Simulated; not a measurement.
# Charge state 0 of O_S in ZnS (F-43m)

Aim: the structure, spin and electronic states of O_S in ZnS (F-43m) with charge 0. The model is a cell of 54 host atoms with 1 S taken out and 1 O put in.

Program: an electronic-structure code. Level of theory: plane-wave PAW DFT, r2SCAN; relaxation and single points of a defect supercell. Results are calculated unless marked as measured.

**1. The structure**

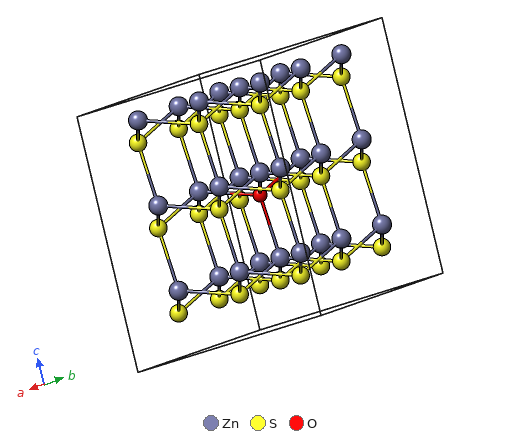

Start, viewed slightly off an axis; zinc blue, sulfur yellow, oxygen red.

The cell holds 54 atoms: 27 Zn, 26 S and 1 O. Cell: a = 11.435 Å, b = 11.435 Å, c = 11.435 Å, α = 60.0°, β = 60.0°, γ = 60.0°. It derives from ZnS (space group F-43m). Nearest the centre at fractional (0.250, 0.583, 0.583): O10 at 0.00 Å, Zn35 at 2.33 Å, Zn17 at 2.33 Å, Zn29 at 2.33 Å, Zn33 at 2.33 Å, S16 at 3.81 Å, S12 at 3.81 Å, S52 at 3.81 Å.

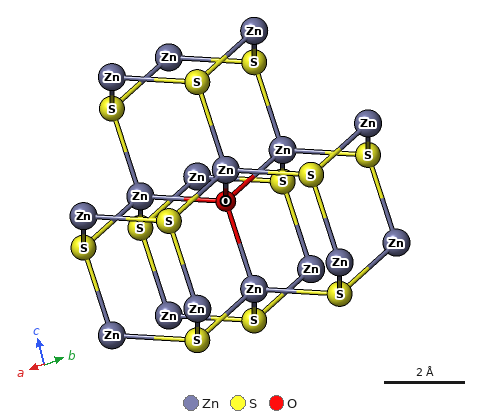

The atoms within 5 Å of the centre.

Structure file:

```xyz
54
Lattice="0.0000 8.0855 8.0855 8.0855 0.0000 8.0855 8.0855 8.0855 0.0000" Properties=species:S:1:pos:R:3 pbc="T T T"
Zn    0.0000    0.0000    0.0000
S     4.0427    4.0427    4.0427
Zn    2.6952    2.6952    0.0000
S     6.7379    6.7379    4.0427
Zn    5.3903    5.3903    0.0000
S     9.4331    9.4331    4.0427
Zn    2.6952    0.0000    2.6952
S     6.7379    4.0427    6.7379
Zn    5.3903    2.6952    2.6952
O     9.4331    6.7379    6.7379
Zn    8.0855    5.3903    2.6952
S    12.1282    9.4331    6.7379
Zn    5.3903    0.0000    5.3903
S     9.4331    4.0427    9.4331
Zn    8.0855    2.6952    5.3903
S    12.1282    6.7379    9.4331
Zn   10.7806    5.3903    5.3903
S    14.8234    9.4331    9.4331
Zn    0.0000    2.6952    2.6952
S     4.0427    6.7379    6.7379
Zn    2.6952    5.3903    2.6952
S     6.7379    9.4331    6.7379
Zn    5.3903    8.0855    2.6952
S     9.4331   12.1282    6.7379
Zn    2.6952    2.6952    5.3903
S     6.7379    6.7379    9.4331
Zn    5.3903    5.3903    5.3903
S     9.4331    9.4331    9.4331
Zn    8.0855    8.0855    5.3903
S    12.1282   12.1282    9.4331
Zn    5.3903    2.6952    8.0855
S     9.4331    6.7379   12.1282
Zn    8.0855    5.3903    8.0855
S    12.1282    9.4331   12.1282
Zn   10.7806    8.0855    8.0855
S    14.8234   12.1282   12.1282
Zn    0.0000    5.3903    5.3903
S     4.0427    9.4331    9.4331
Zn    2.6952    8.0855    5.3903
S     6.7379   12.1282    9.4331
Zn    5.3903   10.7806    5.3903
S     9.4331   14.8234    9.4331
Zn    2.6952    5.3903    8.0855
S     6.7379    9.4331   12.1282
Zn    5.3903    8.0855    8.0855
S     9.4331   12.1282   12.1282
Zn    8.0855   10.7806    8.0855
S    12.1282   14.8234   12.1282
Zn    5.3903    5.3903   10.7806
S     9.4331    9.4331   14.8234
Zn    8.0855    8.0855   10.7806
S    12.1282   12.1282   14.8234
Zn   10.7806   10.7806   10.7806
S    14.8234   14.8234   14.8234
```

The host's dielectric constants go in as inputs: 6.09 for the electrons alone, 9.21 with the ions, computed on the host (DFPT, PBEsol, on the r2SCAN cell), and a cell off the functional's own equilibrium shifts the ionic part.

The cell's shortest repeat is 11.4 Å.

**2. Relaxing the atoms, r2SCAN**

Random displacements of about 0.05 Å break the site symmetry at the start, so that the relaxation can reach a distorted minimum if there is one. Forces are taken at one point at (¼, ¼, ¼).

File q0.relax/input.yaml:

```yaml
crystal:
  lattice:
    - [0.0, 2.69516123, 2.69516123]
    - [2.69516123, 0.0, 2.69516123]
    - [2.69516123, 2.69516123, 0.0]
  atoms:
    - { symbol: Zn, position: [0.0, 0.0, 0.0] }
    - { symbol: S, position: [0.75, 0.75, 0.75] }
  supercell: [3, 3, 3]
  defects: [{ substitution: { at: 9, symbol: O } }]
basis:
  ecutwfc: 500
  xc_grid: 2
hamiltonian:
  xc: r2scan
  pseudopotentials: { kind: paw, paw: { folder: soft_1 } }
kpoints:
  mp_grid: { grid: [1, 1, 1], shift: [0.25, 0.25, 0.25] }
scf:
  occupations: { method: fixed }
  max_iter: 100
output:
  forces: true
  charged_corrections: { epsilon: 6.09, static_epsilon: 9.21 }
relax:
  f_tol: 0.02
  max_steps: 80
  random_displacement: { amplitude: 0.05, seed: 8240 }
checkpoint:
  write: "../q0.relax.run"
  compress: false
  write_wavefunctions: true
  write_every: 100000
```

Launch:

```sh
$ dft run input.yaml --threads 4 --pin off --max-ram 15073MiB --backend cpu --events-out ev --progress --plain --runs-dir out
```

Numbers of over 12 decimals in the logs are rounded to 6 here.

The log of the run:

```text
[... repeated set-up lines and file paths are left out, and long positions are rounded to six places ...]
Engine: dft, aarch64-unknown-linux-gnu
Pseudopotentials: kind: paw
Pseudopotential: Zn, paw, valence charge 12, recommended cutoff 500 eV (meta_gga), soft_1/Zn.paw
Pseudopotential: S, paw, valence charge 6, recommended cutoff 500 eV (meta_gga), soft_1/S.paw
Pseudopotential: O, paw, valence charge 6, recommended cutoff 500 eV (meta_gga), soft_1/O.paw
Functional definition: r2SCAN
  parameter k0 = 0.174
  parameter k1 = 0.065
  parameter a1 = 4.9479
  exchange = r2scan_x(k0 = k0, k1 = k1, a1 = a1)
  correlation = r2scan_c
Crystal: 54 atoms, lattice volume = 1057.178 Å³
Basis set: ecut = 500 eV, 26813 PW (Γ), exchange–correlation on 180×180×180 points (8 copies of the dense FFT grid, shifted against one another)
Bands: 297, of which v1, the nominal top of the filled ones, is band 243 counted from 1 (242 counted from 0)
Symmetry: 1 space group operations
k-points: 1
Non-local potential: Zn, projectors of the file, l = 0: 2, l = 1: 2, l = 2: 3, l = 3: 1
Non-local potential: S, projectors of the file, l = 0: 2, l = 1: 2, l = 2: 1
Non-local potential: O, projectors of the file, l = 0: 2, l = 1: 2, l = 2: 1
PAW form: soft (Blöchl's): semilocal exchange-correlation on the pseudo side does not see the compensation charge
PAW frozen core: Zn, regenerated for the run's functional (the file was generated under x = pbe(κ = 0.804, μ = 0.219515), c = pbe(β = 0.066725))
PAW frozen core: S, regenerated for the run's functional (the file was generated under x = pbe(κ = 0.804, μ = 0.219515), c = pbe(β = 0.066725))
PAW frozen core: O, regenerated for the run's functional (the file was generated under x = pbe(κ = 0.804, μ = 0.219515), c = pbe(β = 0.066725))
PAW one-centre angular grid: Zn, 590 points (default); XC on 160 Gauss nodes
PAW one-centre angular grid: S, 302 points (default); XC on 160 Gauss nodes
PAW one-centre angular grid: O, 302 points (default); XC on 160 Gauss nodes
Initial density: superposition of atomic densities (chi_scale 0.1, normalization cell, long waves kept (reshape's long-wave potential 0.28 eV rms))
Initial wavefunctions: pseudopotential atomic-orbital guess
Functional: x = r2scan, c = r2scan; τ floored in thin density (d = 2e-4 eV/Å³)
SCF iter   1: F=—  HF=-113963.331004 eV  |F-HF|=—  |Δ(HF+E_count)|=         —  Δρ=6.07e-2  dr2=2.73e1  dr2_τ=6.11e-1  ethr=3.10e-3  ⟨swp⟩=5.0  Hψ=1330  notcnv=0  defer=47
preconditioner: auto → Resta (q_TF=auto, 2.397 Å⁻¹)  ε∞=5.5  [insulator: Δε(μ)=1.325 eV  Ē_g=11.919 eV  n_scr=258 (ndim 8)  ℏωp=25.2 eV  f_vac=0.000  ε∞_Penn≈5.5]
SCF iter   2: F=—  HF=-113960.391283 eV  |F-HF|=—  |Δ(HF+E_count)|=    2.94e0  Δρ=2.44e-2  dr2=5.73e0  dr2_τ=5.03e-1  ethr=3.10e-3  ⟨swp⟩=3.0  Hψ=573  notcnv=0  defer=51
SCF iter   3: F=—  HF=-113959.967016 eV  |F-HF|=—  |Δ(HF+E_count)|=   4.24e-1  Δρ=1.49e-2  dr2=1.99e0  dr2_τ=1.04e-1  ethr=1.18e-3  ⟨swp⟩=2.0  Hψ=571  notcnv=0  defer=50
SCF iter   4: F=—  HF=-113959.961020 eV  |F-HF|=—  |Δ(HF+E_count)|=   6.00e-3  Δρ=3.02e-3  dr2=1.10e-1  dr2_τ=3.96e-3  ethr=4.09e-4  ⟨swp⟩=2.0  Hψ=569  notcnv=0  defer=52
SCF iter   5: F=—  HF=-113959.991343 eV  |F-HF|=—  |Δ(HF+E_count)|=   3.03e-2  Δρ=3.00e-3  dr2=5.68e-2  dr2_τ=1.66e-3  ethr=2.27e-5  ⟨swp⟩=3.0  Hψ=494  notcnv=0  defer=52
SCF iter   6: F=—  HF=-113959.981901 eV  |F-HF|=—  |Δ(HF+E_count)|=   9.44e-3  Δρ=8.57e-4  dr2=5.98e-3  dr2_τ=3.63e-4  ethr=1.17e-5  ⟨swp⟩=3.0  Hψ=494  notcnv=0  defer=52
SCF iter   7: F=—  HF=-113959.982821 eV  |F-HF|=—  |Δ(HF+E_count)|=   9.20e-4  Δρ=2.51e-4  dr2=6.10e-4  dr2_τ=5.79e-6  ethr=1.23e-6  ⟨swp⟩=2.0  Hψ=542  notcnv=0  defer=52
SCF iter   8: F=—  HF=-113959.983171 eV  |F-HF|=—  |Δ(HF+E_count)|=   3.50e-4  Δρ=2.12e-4  dr2=2.62e-4  dr2_τ=6.25e-6  ethr=1.25e-7  ⟨swp⟩=2.0  Hψ=490  notcnv=0  defer=52
SCF iter   9: F=—  HF=-113959.983047 eV  |F-HF|=—  |Δ(HF+E_count)|=   1.24e-4  Δρ=3.91e-5  dr2=1.13e-5  dr2_τ=3.42e-7  ethr=5.39e-8  ⟨swp⟩=2.0  Hψ=490  notcnv=0  defer=52
SCF iter  10: F=-113959.983063 eV  HF=-113959.983062 eV  |F-HF|=7.37e-7  |Δ(HF+E_count)|=   1.56e-5  Δρ=1.77e-5  dr2=2.37e-6  dr2_τ=8.93e-8  ethr=2.06e-9  ⟨swp⟩=4.0  Hψ=1029  notcnv=0
SCF 1 converged in 10 iterations: F = -113959.983063 eV  dr2 = 2.37e-6
  greatest PAW one-centre occupation: 0.985 electrons in one spin orbital (limit 2), on the Zn atom at site 34 (counted from 0), in its partial waves of l = 2
relax step   1: F+E_penalty+E_count = -113959.98306287 eV  Δ(F+E_penalty+E_count) = +0.000e0 eV  max|allowed force component| = 1.249e0 eV/Å  Δτ_max = 0.0000 Å  (10 SCF iters, dr2 threshold 1.00e-5 eV, accepted)
[... the SCF cycles and remarks between the steps are left out from here to the last step ...]
relax step   2: F+E_penalty+E_count = -113961.02957953 eV  Δ(F+E_penalty+E_count) = -1.047e0 eV  max|allowed force component| = 6.333e-1 eV/Å  Δτ_max = 0.1647 Å  (6 SCF iters, dr2 threshold 9.75e-5 eV, accepted)
relax step   3: F+E_penalty+E_count = -113961.27542585 eV  Δ(F+E_penalty+E_count) = -2.458e-1 eV  max|allowed force component| = 2.105e-1 eV/Å  Δτ_max = 0.1309 Å  (7 SCF iters, dr2 threshold 2.51e-5 eV, accepted)
relax step   4: F+E_penalty+E_count = -113961.30689613 eV  Δ(F+E_penalty+E_count) = -3.147e-2 eV  max|allowed force component| = 2.721e-2 eV/Å  Δτ_max = 0.0421 Å  (7 SCF iters, dr2 threshold 4.90e-6 eV, accepted)
relax step   5: F+E_penalty+E_count = -113961.30534732 eV  Δ(F+E_penalty+E_count) = +1.549e-3 eV  max|allowed force component| = 3.241e-2 eV/Å  Δτ_max = 0.0097 Å  (7 SCF iters, rejected (line search))
SCF iter   1: F=—  HF=-113961.304200 eV  |F-HF|=—  |Δ(HF+E_count)|=         —  Δρ=4.38e-4  dr2=1.20e-3  dr2_τ=4.59e-3  ethr=2.29e-6  ⟨swp⟩=5.0  Hψ=730  notcnv=0  defer=52
SCF iter   2: F=—  HF=-113961.306999 eV  |F-HF|=—  |Δ(HF+E_count)|=   2.80e-3  Δρ=2.10e-4  dr2=2.36e-4  dr2_τ=7.49e-6  ethr=2.48e-7  ⟨swp⟩=2.0  Hψ=569  notcnv=0  defer=52
SCF iter   3: F=—  HF=-113961.307030 eV  |F-HF|=—  |Δ(HF+E_count)|=   3.10e-5  Δρ=5.82e-5  dr2=2.34e-5  dr2_τ=8.78e-7  ethr=4.86e-8  ⟨swp⟩=2.0  Hψ=454  notcnv=0  defer=51
SCF iter   4: F=—  HF=-113961.307666 eV  |F-HF|=—  |Δ(HF+E_count)|=   6.35e-4  Δρ=2.54e-5  dr2=4.15e-6  dr2_τ=1.04e-7  ethr=4.82e-9  ⟨swp⟩=2.0  Hψ=490  notcnv=0  defer=50
SCF iter   5: F=—  HF=-113961.307665 eV  |F-HF|=—  |Δ(HF+E_count)|=   1.08e-6  Δρ=9.24e-6  dr2=7.31e-7  dr2_τ=1.28e-8  ethr=8.53e-10  ⟨swp⟩=2.0  Hψ=490  notcnv=0  defer=50
SCF iter   6: F=-113961.307665 eV  HF=-113961.307665 eV  |F-HF|=1.23e-8  |Δ(HF+E_count)|=   4.80e-7  Δρ=2.08e-6  dr2=3.90e-8  dr2_τ=3.27e-9  ethr=2.06e-11  ⟨swp⟩=3.0  Hψ=1204  notcnv=0
SCF 6 converged in 6 iterations: F = -113961.307665 eV  dr2 = 3.90e-8
relax step   6: F+E_penalty+E_count = -113961.30766508 eV  Δ(F+E_penalty+E_count) = -7.689e-4 eV  max|allowed force component| = 4.636e-3 eV/Å  Δτ_max = 0.0046 Å  (6 SCF iters, accepted)
NSCF: frozen V_eff on 1 k-points
the band table was solved once a step of the walk had ended and its energy, with any forces and stress, was formed, with the checks that follow a solve (1309 applications of the Hamiltonian). They found nothing against the state; [...]
iter 1 solved again at ethr=7.96e-12 eV; its pass at ethr=3.10e-3 eV (dr2=3.87e-8 eV) is discarded
SCF iter   1: F=—  HF=-113961.307665 eV  |F-HF|=—  |Δ(HF+E_count)|=         —  Δρ=2.08e-6  dr2=3.91e-8  dr2_τ=3.28e-9  ethr=7.96e-12  ⟨swp⟩=1.0  Hψ=826  notcnv=0
SCF iter   2: F=-113961.307665 eV  HF=-113961.307665 eV  |F-HF|=2.55e-9  |Δ(HF+E_count)|=  2.47e-10  Δρ=9.12e-7  dr2=8.41e-9  dr2_τ=6.98e-10  ethr=7.96e-12  ⟨swp⟩=4.0  Hψ=963  notcnv=0
SCF 7 converged in 2 iterations: F = -113961.307665 eV  dr2 = 8.41e-9
NSCF: frozen V_eff on 1 k-points
the band table was solved once a step of the walk had ended and its energy, with any forces and stress, was formed, with the checks that follow a solve (914 applications of the Hamiltonian). They found nothing against the state; [...]
SCF converged after 2 iterations
Free energy (F): -113961.307665 eV
Harris-Foulkes:  -113961.307665 eV  (|F-HF|=2.55e-9)
Internal energy: -113961.307665 eV  (E = F + TS)
E sigma→0 (E₀):  -113961.307665 eV
Fermi energy:    5.420744 eV
--- Per-component energies (eV) ---
  E_band       = -90.971701
  E_kinetic    = 6856.208293
  E_local      = -61800.662990  (includes V_loc(G=0)·N_el)
  E_nonlocal   = 23268.796400
  E_hartree    = 23646.879738
  E_xc         = -4137.605802
  E_vxc        = -3796.979148  (∫ρ·V_xc dr)
  E_paw        = -67954.151804  (= ΣΔE_a)
  E_vpaw       = -12097.690697  (= ΣTr[D̂ρ^β])
  E_aug_tail   = 0.002158  (compensation charges beyond the density's cutoff)
  E_vtau       = 185.594789  (kinetic-family band-sum trace: ∫τ·v_τ [+ j·A + Jᵃ·Aᵃ] dr)
  E_ewald      = -33832.957127
  E_core_change = -7.816531  (= ΣΔE_core)
  E_smearing   = -0.000000  (= −TS)
  E_closure    = 0.000000  (closes the sum)
  Σ components = -113961.307665   (vs F -113961.307665, Δ=0.00e0)
--- Forces (eV/Å), atoms counted from 1 ---
  atom   1  Zn     0.00088621     0.00063376    -0.00030949
  atom   2  S     -0.00133812     0.00154462     0.00087804
  [... 7 atoms left out ...]
  atom  10  O      0.00289713     0.00449532    -0.00113562
  [... 1 atom left out ...]
  atom  12  S     -0.00136949    -0.00200795    -0.00174753
  [... 3 atoms left out ...]
  atom  16  S     -0.00223996    -0.00034392    -0.00021500
  atom  17  Zn    -0.00070049    -0.00157194     0.00099744
  [... 10 atoms left out ...]
  atom  28  S     -0.00030668    -0.00140867    -0.00131151
  atom  29  Zn     0.00117870     0.00053388     0.00228568
  [... 3 atoms left out ...]
  atom  33  Zn     0.00041070    -0.00007454    -0.00144019
  [... 1 atom left out ...]
  atom  35  Zn    -0.00339952    -0.00229900    -0.00162847
  [... 12 atoms left out ...]
  atom  48  S     -0.00127206     0.00310533     0.00020327
  [... 3 atoms left out ...]
  atom  52  S     -0.00267425     0.00171430     0.00091114
  [... 2 atoms left out ...]
  max |Σ_I F_I| component: 1.09e-3 eV/Å
--- Band table (eV) ---
  k-point 0: bands = ["-13.1918", "-8.0770", "-7.7020", "-7.5116", [... 289 left out ...] "12.6216", "12.8288", "12.8543", "12.8547"]
--- Relaxed structure (6 steps of the walk, 5 accepted, 0 SCFs on fresh bases) ---
  F+E_penalty+E_count = -113961.30766508 eV   max|allowed force component| = 4.636e-3 eV/Å
  atoms:
    - { symbol: Zn, position: [-0.000833, -0.000386, 0.000764] }
    - { symbol: S, position: [0.250352, 0.249632, 0.250816] }
    [... 7 atoms left out ...]
    - { symbol: O, position: [0.250388, 0.583158, 0.584129] }
    [... 1 atom left out ...]
    - { symbol: S, position: [0.250744, 0.583390, 0.912103] }
    [... 3 atoms left out ...]
    - { symbol: S, position: [0.250661, 0.910936, 0.584634] }
    - { symbol: Zn, position: [0.028238, 0.656651, 0.657824] }
    [... 10 atoms left out ...]
    - { symbol: S, position: [0.578212, 0.583411, 0.584607] }
    - { symbol: Zn, position: [0.323901, 0.360983, 0.657794] }
    [... 3 atoms left out ...]
    - { symbol: Zn, position: [0.324009, 0.656709, 0.361968] }
    [... 1 atom left out ...]
    - { symbol: Zn, position: [0.323940, 0.656683, 0.657851] }
    [... 12 atoms left out ...]
    - { symbol: S, position: [0.921276, 0.583537, 0.911963] }
    [... 3 atoms left out ...]
    - { symbol: S, position: [0.921225, 0.910831, 0.584639] }
    [... 2 atoms left out ...]
```

The job ended after 2.7 min (4 threads of Arm Neoverse V2, shared host; peak memory 2.9 GiB; 11 min of CPU time).

Relaxation path:

```
step  energy less that of the first step (eV)  largest force component (eV/Å)
   1                                   0.0000                          1.2493
   2                                  -1.0465                          0.6333
   3                                  -1.2924                          0.2105
   4                                  -1.3238                          0.0272
   5                                  -1.3223                          0.0324
   6                                  -1.3246                          0.0046
```

Relaxation step 5 was tried and not accepted.

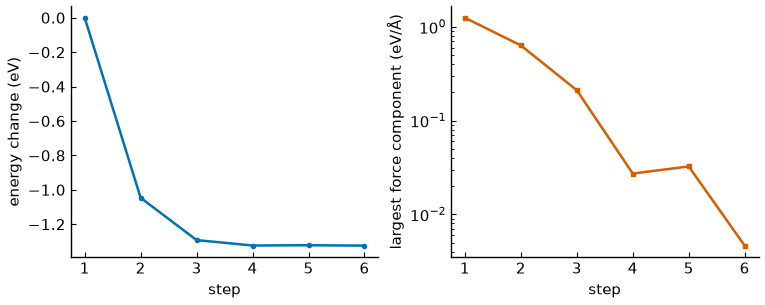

Energy and largest force along the relaxation.

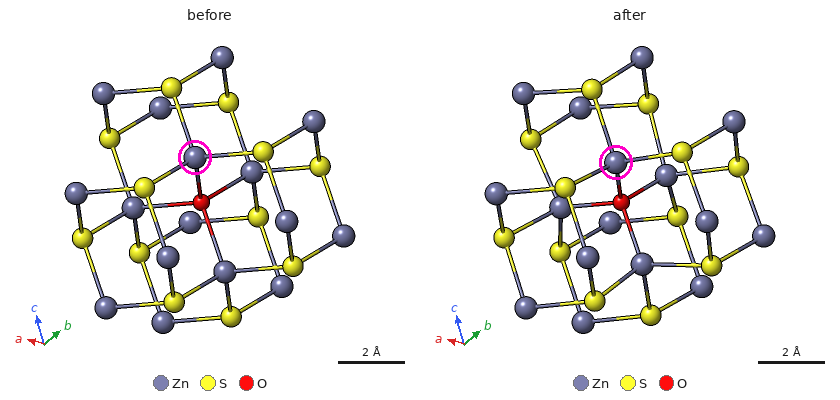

Before and after: the atoms that start within 5 Å of the centre. Zn35, which moves most, is ringed if it is among them.

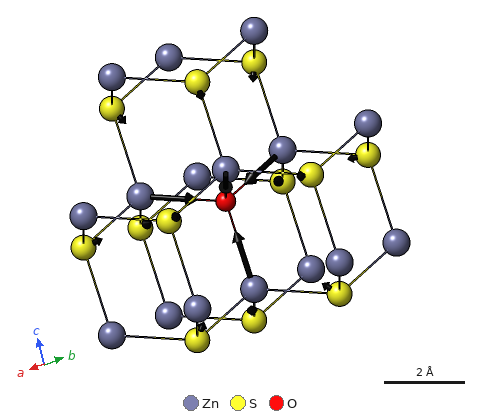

Displacements in the relaxation from the typed sites near the centre, exaggerated, the mean shift taken out; the longest in the cell stands for 0.27 Å.

The atoms that moved most (Å, from the sites as typed, ahead of the random displacement, the mean shift of all atoms taken out):

```csv
atom,dx,dy,dz,length
Zn35,-0.153,-0.153,-0.153,0.265
Zn29,0.151,-0.154,0.151,0.263
Zn17,-0.153,0.151,0.151,0.263
Zn33,0.150,0.150,-0.153,0.261
S4,0.044,0.012,0.043,0.063
S46,0.012,0.043,0.043,0.062
S8,0.042,0.043,0.013,0.062
S22,0.042,-0.038,-0.007,0.057
```

The largest force component ends at 0.0046 eV/Å, within the tolerance of 0.02 eV/Å. The energy fell by 1.32 eV, counted from the randomly displaced start.

Neighbours of O10 at the end:

```csv
atom,distance (Å)
Zn35,2.061
Zn17,2.074
Zn33,2.074
Zn29,2.074
S16,3.752
S28,3.753
S12,3.754
S14,3.755
S26,3.755
S52,3.755
S22,3.755
S48,3.756
S6,3.756
S4,3.756
S46,3.756
S8,3.756
```

(Part 1 of 2 ends here.)

[Logs are printed without paths, hosts, clocks, repeated set-up lines and the standing remarks that a program may print on its own settings, such as how far it seeks lower states.]

[Hosts, paths, dates, database ids (printed as entryN), source tags and the programs' standing remarks are cut or masked in the printed files.]

[A defect's name tells the site on which it was built; relaxed atoms can leave that site.]

[For some hosts the program warned that the k-mesh of the response run may be too coarse for force constants and the static dielectric constant; such warnings are not shown here.]
